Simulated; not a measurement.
# Simulated XPS, UPS and emission spectra of Hf3N4, part 2 of 3

Wanted: projected DOS of Hf3N4, weighted into photoemission and X-ray emission spectra, at several levels of theory. Spin–orbit coupling is left out of the bands throughout.

DFT, PBE, plane-wave PAW, default files, scalar-relativistic (the session's first sound run).

So far, gap on the k-mesh (eV): step 2 (self-consistent run, DOS and bands) 1.00.

### Step 3. With LDA

This step: DFT, LDA, plane-wave PAW, default files, scalar-relativistic.

The run is repeated with LDA on the same cell, to see how much the levels hang on the functional.

File input.yaml:

```yaml
crystal:
  lattice:
    - [-3.3505, 3.3505, 3.3505]
    - [3.3505, -3.3505, 3.3505]
    - [3.3505, 3.3505, -3.3505]
  atoms:
    - { symbol: Hf, position: [0.875, 0.125, 0.75] }
    - { symbol: Hf, position: [0.625, 0.375, 0.25] }
    - { symbol: Hf, position: [0.125, 0.75, 0.875] }
    - { symbol: Hf, position: [0.75, 0.875, 0.125] }
    - { symbol: Hf, position: [0.375, 0.25, 0.625] }
    - { symbol: Hf, position: [0.25, 0.625, 0.375] }
    - { symbol: "N", position: [0.5, 0.0, 0.874] }
    - { symbol: "N", position: [0.0, 0.374, 0.5] }
    - { symbol: "N", position: [0.626, 0.626, 0.626] }
    - { symbol: "N", position: [0.374, 0.5, 0.0] }
    - { symbol: "N", position: [0.0, 0.874, 0.5] }
    - { symbol: "N", position: [0.5, 0.0, 0.374] }
    - { symbol: "N", position: [0.874, 0.5, 0.0] }
    - { symbol: "N", position: [0.126, 0.126, 0.126] }
kpoints:
  mp_grid: { grid: [6, 6, 6] }
  band_path:
    path:
      - [[0.0, 0.0, 0.0], [0.5, -0.5, 0.5], [0.0, 0.0, 0.5], [0.0, 0.0, 0.0], [0.25, 0.25, 0.25], [0.5, -0.5, 0.5]]
      - [[0.25, 0.25, 0.25], [0.0, 0.0, 0.5]]
    npoints: 10
scf:
  occupations: { method: fermi_dirac, width: 0.02 }
  n_extra_bands: 32
hamiltonian:
  xc: lda
  pseudopotentials: { kind: paw }
output:
  forces: true
  stress: true
  dos:
    projected: true
    de: 0.05
    e_range: [-30, 12]
    nscf_kmesh: { grid: [8, 8, 8] }
  fatbands: true
```

Command:

```console
dft run input.yaml --threads 4 --pin off --max-ram 8192MiB --backend cpu --events-out ev --progress --plain --runs-dir out
```

Numbers of over 12 decimals in the logs are rounded to 6 here.

Log:

```text
[...]
Crystal: 14 atoms, lattice volume = 150.449 Å³
Basis set: ecut = 420 eV, 2899 PW (Γ)
Bands: 130, of which v1, the nominal top of the filled ones, is band 98 counted from 1 (97 counted from 0)
Symmetry: 24 space group operations
[...]
k-points: 16 of 216 (time reversal used)
[...]
SCF iter   1: F=—  HF=-95876.804739 eV  |F-HF|=—  |Δ(HF+E_count)|=         —  Δρ=1.57e-2  dr2=4.07e-1  ethr=1.77e-3  ⟨swp⟩=5.2  Hψ=6194  notcnv=0  defer=108
[...]
SCF iter   7: F=-95876.710988 eV  HF=-95876.710988 eV  |F-HF|=1.09e-8  |Δ(HF+E_count)|=   1.04e-7  Δρ=4.03e-6  dr2=2.03e-8  ethr=5.10e-11  ⟨swp⟩=9.3  Hψ=10178  notcnv=0
SCF 1 converged in 7 iterations: F = -95876.710988 eV  dr2 = 2.03e-8
[...]
NSCF: frozen V_eff on 62 k-points
[...]
SCF converged after 7 iterations
Free energy (F): -95876.710988 eV
[...]
Internal energy: -95876.710988 eV  (E = F + TS)
E sigma→0 (E₀):  -95876.710988 eV
Fermi energy:    21.335221 eV
[...]
--- Forces (eV/Å), atoms counted from 1 ---
  atom   1  Hf    -0.00000000     0.00000000    -0.00000000
  atom   2  Hf    -0.00000000     0.00000000    -0.00000000
  atom   3  Hf    -0.00000000     0.00000000    -0.00000000
  atom   4  Hf    -0.00000000    -0.00000000     0.00000000
  atom   5  Hf    -0.00000000     0.00000000    -0.00000000
  atom   6  Hf    -0.00000000    -0.00000000     0.00000000
  atom   7  N     -0.10530564    -0.10530564     0.10530564
  atom   8  N     -0.10530564     0.10530564    -0.10530564
  atom   9  N      0.10530564     0.10530564     0.10530564
  atom  10  N      0.10530564    -0.10530564    -0.10530564
  atom  11  N     -0.10530564     0.10530564    -0.10530564
  atom  12  N     -0.10530564    -0.10530564     0.10530564
  atom  13  N      0.10530564    -0.10530564    -0.10530564
  atom  14  N      0.10530564     0.10530564     0.10530564
  max |Σ_I F_I| component: 9.71e-17 eV/Å
--- Stress (GPa, compression-positive) ---
       -8.774456       0.000000       0.000000
        0.000000      -8.774456       0.000000
       -0.000000       0.000000      -8.774456
  P = ⅓ Tr σ = -8.7745 GPa (-87.745 kbar)
--- Band table (eV; the first three rows and the last of 16) ---
  k-point 0: bands = [... 94 lower, 19.5675, 20.8866, 20.8866, 20.8866, 21.7756, 21.7756, 22.6608, 22.6608, ... 28 higher]
  k-point 1: bands = [... 94 lower, 19.5112, 20.3393, 20.6418, 20.7645, 22.1659, 22.2386, 22.9383, 22.9771, ... 28 higher]
  k-point 2: bands = [... 94 lower, 19.4716, 19.6525, 20.0150, 20.4031, 22.9064, 23.0257, 23.2928, 23.5633, ... 28 higher]
  k-point 15: bands = [... 94 lower, 20.2919, 20.2919, 20.2919, 20.2919, 24.6123, 24.6123, 24.6123, 24.6123, ... 28 higher]
```

Wall time 56 s (4 threads of AMD EPYC 7B13 (Zen 3), shared host); peak memory 1.3 GiB.

This step gave:

```yaml
free_energy: -95876.7110 eV
fermi_energy: 21.34 eV
pressure: -8.774 GPa
gap_on_the_k_mesh: 0.8890 eV
gap_on_the_path: 0.889 eV
least_direct_gap_on_the_path: 0.889 eV
```

Electronic bands along the path, in eV, zero at the valence-band maximum; v1 is the highest filled band, c1 the lowest empty one:

```tsv
point	v4	v3	v2	v1	c1	c2	c3	c4
Γ	-1.32	0.00	0.00	0.00	0.89	0.89	1.77	1.77
H	-0.59	-0.59	-0.59	-0.59	3.73	3.73	3.73	3.73
N	-1.58	-1.58	-0.90	-0.90	2.54	2.54	2.59	2.59
Γ	-1.32	0.00	0.00	0.00	0.89	0.89	1.77	1.77
P	-1.81	-1.81	-1.44	-1.44	2.65	2.65	3.17	3.17
H	-0.59	-0.59	-0.59	-0.59	3.73	3.73	3.73	3.73
jump to P	-1.81	-1.81	-1.44	-1.44	2.65	2.65	3.17	3.17
N	-1.58	-1.58	-0.90	-0.90	2.54	2.54	2.59	2.59
```

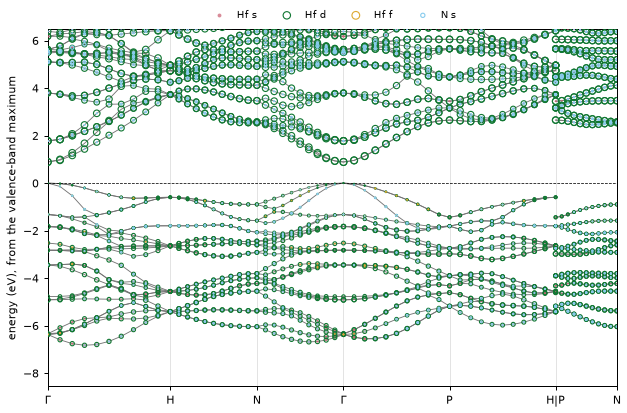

Electronic bands along the path; dots are coloured as in the legend, and their area grows with the weight.

The DOS has structure finer than the step of the table below, so its rows give means over 2.5 eV, whole bins alone (the curve runs from -17.3 to 9.67 eV). Peaks (eV: height): total -11.43: 618; Hf 4f -11.43: 616; N 2p -4.33: 8.36, -2.83: 9.00, -2.33: 12.6, -2.03: 9.01; Hf 5d 4.97: 11.4, 5.47: 14.0, 6.67: 10.1, 6.97: 13.6; N 2s -14.03: 4.71, -13.33: 10.7, -12.93: 10.5, -11.23: 2.49.

* holds the states left over by the projection beside any projected weight of its own. The DOS by E, zero at the valence-band maximum; means over each step; values in states/eV/cell:

```tsv
E (eV)	total	Hf 4f	N 2p	Hf 5d	N 2s	Hf 6s	Hf 6p*
-15.0	1.79	0.0231	0.0232	0.247	1.03	0.417	0.0508
-12.5	36.0	31.5	0.117	0.974	3.14	0.174	0.129
-10.0	2.21	2.03	0.00817	0.0410	0.124	0.00394	0.00613
-7.5	0.425	0.00179	0.227	0.138	0.00880	0.0454	0.00323
-5.0	8.05	0.0313	4.96	2.42	0.150	0.326	0.170
-2.5	8.68	0.0337	6.05	2.16	0.155	0.111	0.172
0.0	2.06	0.0106	1.72	0.253	0.0212	0.00890	0.0488
2.5	4.90	0.00688	0.986	3.54	0.197	0.0635	0.107
5.0	10.4	0.00565	1.51	7.65	0.635	0.301	0.263
7.5	5.77	0.00179	1.25	3.69	0.242	0.353	0.229
```

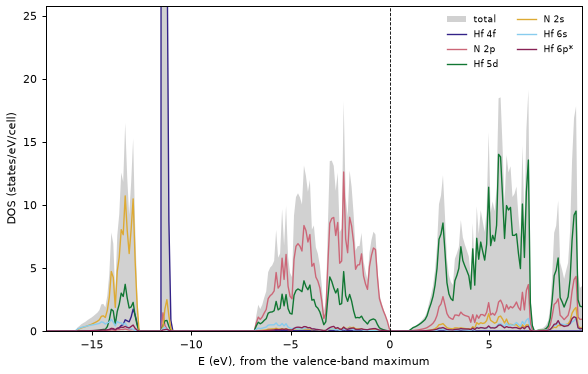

DOS against E. The peaks of deep states run off the scale.

This run's widths, added to any smearing of the DOS itself: Gaussian 0.15 eV, Lorentzian 0.1 eV plus 0.08 an eV of depth. Table of intensity by binding energy, zero at the valence-band maximum; values in % of the maximum within 13 eV:

```tsv
binding energy (eV)	21.2 eV	150 eV	1486.7 eV	8047.8 eV	9251.7 eV
0	6.73	0.357	0.247	0.454	0.497
2	90.8	2.08	1.11	5.57	6.47
4	81.6	1.89	1.34	6.40	7.43
6	37.6	1.58	1.35	4.27	4.94
8	2.43	2.32	2.29	2.53	2.58
10	0.825	12.2	12.2	12.4	12.4
12	-	43.7	43.6	44.4	44.5
14	-	5.40	4.77	8.33	9.20
16	-	1.45	1.36	1.91	2.07
```

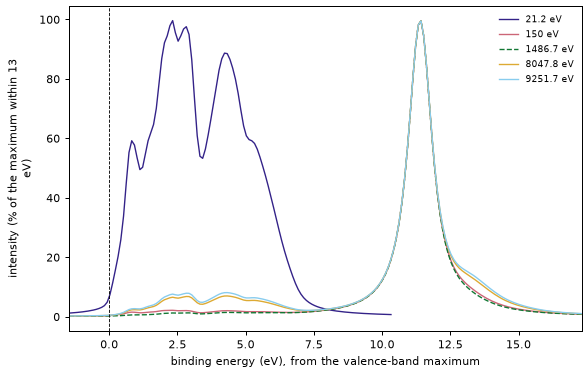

Intensity, plotted against binding energy.

Maxima picked by a test of local sharpness, so broad peaks and shoulders can be missing; peaks within 0.45 eV of a curve's cut are left out. Valence peaks, by row:

```tsv
photon energy (eV)	binding energy (eV)	height (% of the maximum within 13 eV)	main shell	its share (%)
21.2	4.251	88.89	N 2p	59.67
21.2	2.801	97.63	N 2p	62.78
21.2	2.301	100	N 2p	65.04
21.2	0.8506	59.35	N 2p	81.14
150	11.4	100	Hf 4f	99.59
1487	11.4	100	Hf 4f	99.79
8048	11.4	100	Hf 4f	98.74
8048	4.301	7.002	Hf 5d	83.14
8048	2.851	6.838	Hf 5d	86.94
9252	11.4	100	Hf 4f	98.5
9252	4.301	8.128	Hf 5d	83.24
9252	2.851	7.938	Hf 5d	87.05
```

Spectra as before, but with a recipe of its own (widths, and in some runs the light), which changes peak heights and what is resolved: Gaussian 0.15 eV, Lorentzian 0.1 eV plus 0.08 times the binding energy, unpolarised light, analyser at 54.7°, Fermi edge at 20 K; some photon energies differ too.

The two runs compared:

```tsv
quantity	this run	base run	difference
gap on the path (eV)	0.889	1.0048	-0.116
least direct gap on the path (eV)	0.889	1.0048	-0.116
gap on the k-mesh (eV)	0.88905	1.0048	-0.116
```

The two runs differ clearly in the gap on the path: 0.889 eV against 1.00 eV.

At this level the gap is 0.89 eV on the path.

### Step 4. With r²SCAN

This step: DFT, r2SCAN, plane-wave PAW, default files, scalar-relativistic.

The run is repeated with r²SCAN on the same cell, to see how much the levels hang on the functional.

input.yaml, as its differences from that of step 3:

```diff
@@ -31,3 +31,3 @@
 hamiltonian:
-  xc: lda
+  xc: r2scan
   pseudopotentials: { kind: paw }
```

Log:

```text
[...]
Crystal: 14 atoms, lattice volume = 150.449 Å³
Basis set: ecut = 500 eV, 3805 PW (Γ), exchange–correlation on 180×180×180 points (64 copies of the dense FFT grid, shifted against one another)
Bands: 130, of which v1, the nominal top of the filled ones, is band 98 counted from 1 (97 counted from 0)
Symmetry: 24 space group operations
[...]
k-points: 16 of 216 (time reversal used)
[...]
SCF iter   1: F=—  HF=-97501.493797 eV  |F-HF|=—  |Δ(HF+E_count)|=         —  Δρ=1.15e-2  dr2=1.50e-1  dr2_τ=1.10e0  ethr=1.77e-3  ⟨swp⟩=5.9  Hψ=6256  notcnv=0  defer=204
[...]
SCF iter   9: F=-97501.884546 eV  HF=-97501.884546 eV  |F-HF|=3.06e-9  |Δ(HF+E_count)|=   3.13e-8  Δρ=1.72e-6  dr2=5.00e-9  dr2_τ=1.82e-10  ethr=5.10e-11  ⟨swp⟩=9.8  Hψ=9572  notcnv=0
SCF 1 converged in 9 iterations: F = -97501.884546 eV  dr2 = 5.00e-9
[...]
SCF converged after 9 iterations
Free energy (F): -97501.884546 eV
[...]
Internal energy: -97501.884546 eV  (E = F + TS)
E sigma→0 (E₀):  -97501.884546 eV
Fermi energy:    21.751544 eV
[...]
--- Forces (eV/Å), atoms counted from 1 ---
  atom   1  Hf    -0.00000000     0.00000000     0.00000000
  atom   2  Hf     0.00000000    -0.00000000     0.00000000
  atom   3  Hf    -0.00000000    -0.00000000    -0.00000000
  atom   4  Hf     0.00000000    -0.00000000     0.00000000
  atom   5  Hf    -0.00000000     0.00000000    -0.00000000
  atom   6  Hf     0.00000000    -0.00000000     0.00000000
  atom   7  N     -0.08197670    -0.08197670     0.08197670
  atom   8  N     -0.08197670     0.08197670    -0.08197670
  atom   9  N      0.08197670     0.08197670     0.08197670
  atom  10  N      0.08197670    -0.08197670    -0.08197670
  atom  11  N     -0.08197670     0.08197670    -0.08197670
  atom  12  N     -0.08197670    -0.08197670     0.08197670
  atom  13  N      0.08197670    -0.08197670    -0.08197670
  atom  14  N      0.08197670     0.08197670     0.08197670
  max |Σ_I F_I| component: 4.16e-17 eV/Å
--- Stress (GPa, compression-positive) ---
        2.216006      -0.000000       0.000000
       -0.000000       2.216006      -0.000000
        0.000000       0.000000       2.216006
  P = ⅓ Tr σ = 2.2160 GPa (22.160 kbar)
--- Band table (eV; the first three rows and the last of 16) ---
  k-point 0: bands = [... 94 lower, 19.7103, 21.0706, 21.0706, 21.0706, 22.4242, 22.4242, 23.3180, 23.3180, ... 28 higher]
  k-point 1: bands = [... 94 lower, 19.6667, 20.5158, 20.8225, 20.9489, 22.7959, 22.8748, 23.5889, 23.6253, ... 28 higher]
  k-point 2: bands = [... 94 lower, 19.6256, 19.8289, 20.1881, 20.5920, 23.5304, 23.6592, 23.9356, 24.2034, ... 28 higher]
  k-point 15: bands = [... 94 lower, 20.4698, 20.4698, 20.4698, 20.4698, 25.2606, 25.2606, 25.2606, 25.2606, ... 28 higher]
```

Wall time 83 s (4 threads); peak memory 1.7 GiB; 5.4 min of CPU time.

This step gave:

```
free energy                                    : -97501.8845 eV
Fermi energy                                   : 21.75 eV
pressure                                       : 2.216 GPa
gap on the k-mesh                              : 1.354 eV
share of occupied states in no projected shell : 0.0027 of the occupied states in the window
gap on the path                                : 1.354 eV
least direct gap on the path                   : 1.354 eV
```

The electronic bands at the labelled points (eV, zero at the valence-band maximum; v1 is the highest filled band, c1 the lowest empty one):

```tsv
point	v4	v3	v2	v1	c1	c2	c3	c4
Γ	-1.36	0.00	0.00	0.00	1.35	1.35	2.25	2.25
H	-0.60	-0.60	-0.60	-0.60	4.19	4.19	4.19	4.19
N	-1.60	-1.60	-0.89	-0.89	2.99	2.99	3.03	3.03
Γ	-1.36	0.00	0.00	0.00	1.35	1.35	2.25	2.25
P	-1.84	-1.84	-1.45	-1.45	3.11	3.11	3.65	3.65
H	-0.60	-0.60	-0.60	-0.60	4.19	4.19	4.19	4.19
jump to P	-1.84	-1.84	-1.45	-1.45	3.11	3.11	3.65	3.65
N	-1.60	-1.60	-0.89	-0.89	2.99	2.99	3.03	3.03
```

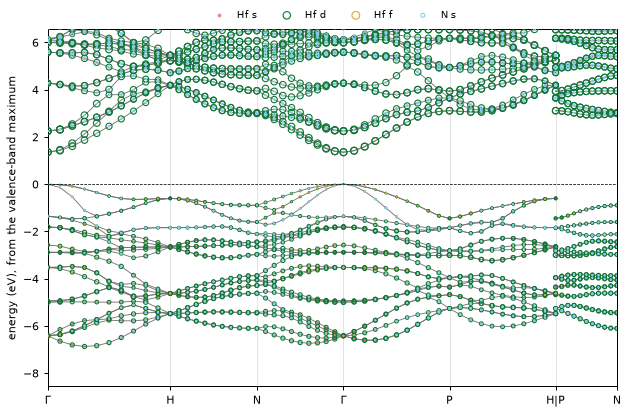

Electronic bands along the path; dots are coloured as in the legend, and their area grows with the weight.

This run's widths, added to any smearing of the DOS itself: Gaussian 0.1 eV, Lorentzian 0.2 eV plus 0.08 an eV of depth. The intensity by binding energy, zero at the valence-band maximum; values in % of the maximum within 13 eV:

```tsv
binding energy (eV)	21.2 eV	100 eV	400 eV	1486.7 eV	5414.7 eV
0	9.14	1.04	0.281	0.300	0.462
2	91.8	7.49	0.750	1.16	3.69
4	80.4	6.19	0.898	1.39	4.21
6	43.1	4.06	1.23	1.53	3.31
8	3.33	2.74	2.47	2.50	2.66
10	1.12	11.6	11.4	11.4	11.5
12	-	67.4	67.2	67.2	67.4
14	-	10.1	6.25	6.54	8.73
16	-	3.26	1.90	2.01	2.89
18	-	1.09	0.832	0.852	1.01
```

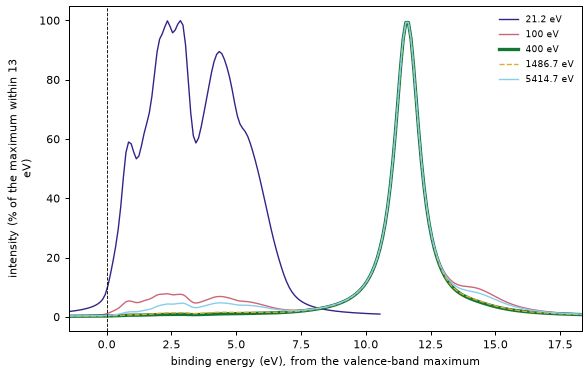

Intensity, plotted against binding energy.

Maxima picked by a test of local sharpness, so broad peaks and shoulders can be missing; peaks within 0.45 eV of a curve's cut are left out. Valence peaks, by row:

```tsv
photon energy (eV)	binding energy (eV)	height (% of the maximum within 13 eV)	main shell	its share (%)
21.2	4.368	89.5	N 2p	61.21
21.2	2.868	100	N 2p	63.96
21.2	2.368	99.88	N 2p	66.21
21.2	0.8683	59.22	N 2p	81.47
100	11.62	100	Hf 4f	99.26
100	4.368	6.866	N 2p	78.02
100	2.318	7.803	N 2p	83.1
100	0.8683	5.37	N 2p	87.84
400	11.62	100	Hf 4f	99.92
1487	11.62	100	Hf 4f	99.87
5415	11.62	100	Hf 4f	99.5
```

Spectra as before, but with a recipe of its own (widths, and in some runs the light), which changes peak heights and what is resolved: Gaussian 0.1 eV, Lorentzian 0.2 eV plus 0.08 times the binding energy, linear light, analyser at 54.7°, Fermi edge at 77 K; some photon energies differ too.

Side by side:

```tsv
quantity	this run	base run	difference
gap on the path (eV)	1.3536	1.0048	0.349
least direct gap on the path (eV)	1.3536	1.0048	0.349
gap on the k-mesh (eV)	1.3536	1.0048	0.349
```

One result that differs is the gap on the path, 1.35 eV against 1.00 eV.

At this level the gap is 1.35 eV on the path.

### Step 5. A coarser DOS mesh

This step: DFT, PBE, plane-wave PAW, default files, scalar-relativistic.

A coarser mesh is cheaper; this run shows what it does to the DOS.

input.yaml, as its differences from that of step 4:

```diff
@@ -22,7 +22,2 @@
   mp_grid: { grid: [6, 6, 6] }
-  band_path:
-    path:
-      - [[0.0, 0.0, 0.0], [0.5, -0.5, 0.5], [0.0, 0.0, 0.5], [0.0, 0.0, 0.0], [0.25, 0.25, 0.25], [0.5, -0.5, 0.5]]
-      - [[0.25, 0.25, 0.25], [0.0, 0.0, 0.5]]
-    npoints: 10
 scf:
@@ -31,3 +26,3 @@
 hamiltonian:
-  xc: r2scan
+  xc: pbe
   pseudopotentials: { kind: paw }
@@ -40,3 +35,2 @@
     e_range: [-30, 12]
-    nscf_kmesh: { grid: [8, 8, 8] }
-  fatbands: true
+    nscf_kmesh: { grid: [2, 2, 2] }
```

Log:

```text
[...]
Crystal: 14 atoms, lattice volume = 150.449 Å³
Basis set: ecut = 420 eV, 2899 PW (Γ), exchange–correlation on 80×80×80 points (8 copies of the dense FFT grid, shifted against one another)
Bands: 130, of which v1, the nominal top of the filled ones, is band 98 counted from 1 (97 counted from 0)
Symmetry: 24 space group operations
[...]
k-points: 16 of 216 (time reversal used)
[...]
SCF iter   1: F=—  HF=-97421.259367 eV  |F-HF|=—  |Δ(HF+E_count)|=         —  Δρ=3.49e-3  dr2=5.74e-3  ethr=1.77e-3  ⟨swp⟩=4.9  Hψ=6179  notcnv=0  defer=102
[...]
SCF iter   7: F=-97421.262216 eV  HF=-97421.262216 eV  |F-HF|=7.57e-9  |Δ(HF+E_count)|=   1.41e-7  Δρ=3.69e-6  dr2=2.11e-8  ethr=5.10e-11  ⟨swp⟩=8.9  Hψ=9646  notcnv=0
SCF 1 converged in 7 iterations: F = -97421.262216 eV  dr2 = 2.11e-8
[...]
SCF converged after 7 iterations
Free energy (F): -97421.262216 eV
[...]
Internal energy: -97421.262216 eV  (E = F + TS)
E sigma→0 (E₀):  -97421.262216 eV
Fermi energy:    21.751338 eV
[...]
--- Forces (eV/Å), atoms counted from 1 ---
  atom   1  Hf    -0.00000000     0.00000000    -0.00000000
  atom   2  Hf    -0.00000000     0.00000000     0.00000000
  atom   3  Hf    -0.00000000    -0.00000000    -0.00000000
  atom   4  Hf    -0.00000000    -0.00000000     0.00000000
  atom   5  Hf    -0.00000000    -0.00000000    -0.00000000
  atom   6  Hf    -0.00000000     0.00000000     0.00000000
  atom   7  N     -0.18283608    -0.18283608     0.18283608
  atom   8  N     -0.18283608     0.18283608    -0.18283608
  atom   9  N      0.18283608     0.18283608     0.18283608
  atom  10  N      0.18283608    -0.18283608    -0.18283608
  atom  11  N     -0.18283608     0.18283608    -0.18283608
  atom  12  N     -0.18283608    -0.18283608     0.18283608
  atom  13  N      0.18283608    -0.18283608    -0.18283608
  atom  14  N      0.18283608     0.18283608     0.18283608
  max |Σ_I F_I| component: 3.61e-16 eV/Å
--- Stress (GPa, compression-positive) ---
        6.534034      -0.000000       0.000000
        0.000000       6.534034       0.000000
       -0.000000       0.000000       6.534034
  P = ⅓ Tr σ = 6.5340 GPa (65.340 kbar)
--- Band table (eV; the first three rows and the last of 16) ---
  k-point 0: bands = [... 94 lower, 19.9301, 21.2448, 21.2448, 21.2448, 22.2496, 22.2496, 23.1329, 23.1329, ... 28 higher]
  k-point 1: bands = [... 94 lower, 19.8785, 20.6944, 21.0036, 21.1247, 22.6304, 22.7046, 23.4050, 23.4383, ... 28 higher]
  k-point 2: bands = [... 94 lower, 19.8304, 20.0248, 20.3846, 20.7701, 23.3624, 23.4793, 23.7370, 24.0185, ... 28 higher]
  k-point 15: bands = [... 94 lower, 20.6581, 20.6581, 20.6581, 20.6581, 25.0482, 25.0482, 25.0482, 25.0482, ... 28 higher]
```

It took 8.7 s on 4 threads; peak memory 0.87 GiB; 32 s of CPU time.

This step gave:

```yaml
free_energy: -97421.2622 eV
pressure: 6.534 GPa
gap_on_the_k_mesh: 1.005 eV
share_of_occupied_states_in_no_projected_shell: 0.0025 of the occupied states in the window
```

Maxima picked by a test of local sharpness, so broad peaks and shoulders can be missing; peaks within 0.45 eV of a curve's cut are left out. Valence peaks, by row:

```tsv
photon energy (eV)	binding energy (eV)	height (% of the maximum within 13 eV)	main shell	its share (%)
21.2	5.943	43.8	N 2p	57.96
21.2	5.393	50.48	N 2p	56.98
21.2	4.193	80.93	N 2p	60.97
21.2	3.943	82.39	N 2p	61.66
21.2	2.543	100	N 2p	62.73
21.2	2.043	68.15	N 2p	71.04
21.2	1.493	50.96	N 2p	78.39
21.2	0.8434	55.35	N 2p	78.09
60	13.39	22.12	N 2s	70.91
60	11.39	100	Hf 4f	96.74
60	5.943	20.19	N 2p	75.16
60	5.393	22.74	N 2p	75.58
60	3.943	38.19	N 2p	79.5
60	2.543	46.66	N 2p	80.33
60	2.043	34.42	N 2p	84.04
60	1.493	26.76	N 2p	89.18
60	0.8434	28.92	N 2p	89.29
100	13.29	6.61	N 2s	55.53
100	11.39	100	Hf 4f	99.44
100	3.943	4.306	N 2p	83.35
100	2.543	5.21	N 2p	85.05
1487	11.39	100	Hf 4f	99.9
5415	13.24	5.355	Hf 4f	52.48
5415	11.39	100	Hf 4f	99.62
```

Spectra as before, but with a recipe of its own (widths, and in some runs the light), which changes peak heights and what is resolved: Gaussian 0.15 eV, Lorentzian 0.2 eV plus 0.03 times the binding energy, linear light, analyser at 54.7°, Fermi edge at 77 K; some photon energies differ too.

(Continued in part 3 of 3.)

[Logs are printed without paths, hosts, clocks, repeated set-up lines and the standing remarks that a program may print on its own settings, such as how far it seeks lower states.]

[Hosts, paths, dates, database ids (printed as entryN), source tags and the programs' standing remarks are cut or masked in the printed files.]

[Maps of the electrostatic potential energy from the program leave out the sawtooth potential of an applied field or a dipole correction, so their vacuum need not be flat; work functions include it.]

[Peak lists hold at most the 14 tallest peaks of each spectrum; further lines can be left out.]
